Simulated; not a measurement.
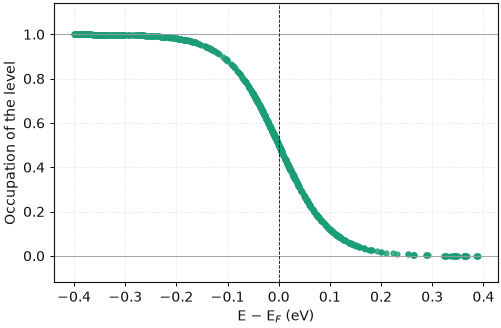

Occupations of the one-electron levels of the k mesh against their energy, from a run on TmIr, space group Pm-3m, 2 atoms in the cell, with the program.

Q: Name the smearing function and its width.

A: Fermi-Dirac smearing with a width of 0.05 eV. The occupations stay between 0 and 1 and have long exponential tails; the slope at the Fermi level is 1/(4 × width).

Time and hardware: the run behind this (2 atoms in its input) took 2.4 min (wall time) on one thread of Arm Neoverse V2. The host was shared, so the time is rough. The program was a development build.
